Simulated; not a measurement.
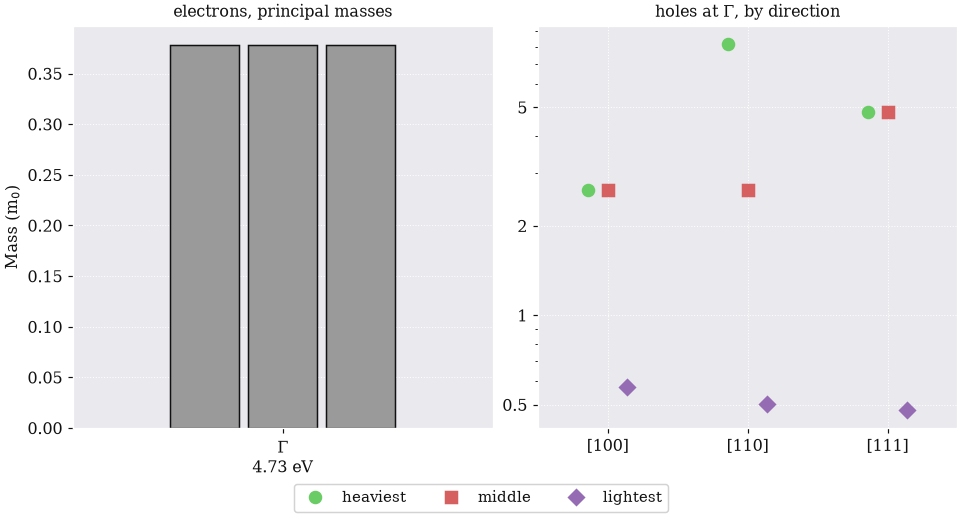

Effective masses at the band extrema of rocksalt NaCl, space group Fm-3m (No. 225), 2 atoms in the primitive cell (cubic a = 5.620 Å), in units of the free-electron mass, from finite differences of the levels. Left, the three principal masses of each conduction valley, with its energy above the valence top; right, the masses of the bands that meet at the valence top.

Level of theory: LDA, all-electron LAPW, no spin polarisation, no spin-orbit coupling, 8×8×8 k mesh.

What are the masses of the lowest valley?

It lies at Γ, 4.73 eV above the valence top, and is isotropic with m* = 0.378.

How do the hole masses depend on direction?

Along [100] 2.65, 2.65 and 0.575; along [110] 8.16, 2.65 and 0.502; along [111] 4.82, 4.82 and 0.481.

LDA, GGA and most meta-GGA functionals understate gaps. Without spin-orbit coupling the bands that meet at the top aren't the heavy and light holes of experiment. An understated gap makes light masses too light.

The run behind this (2 atoms in its input) needed 4.1 s (wall time) on one thread of Arm Neoverse V1, with a peak memory of 0.23 GiB. The host was shared with other jobs. The program was a development build.
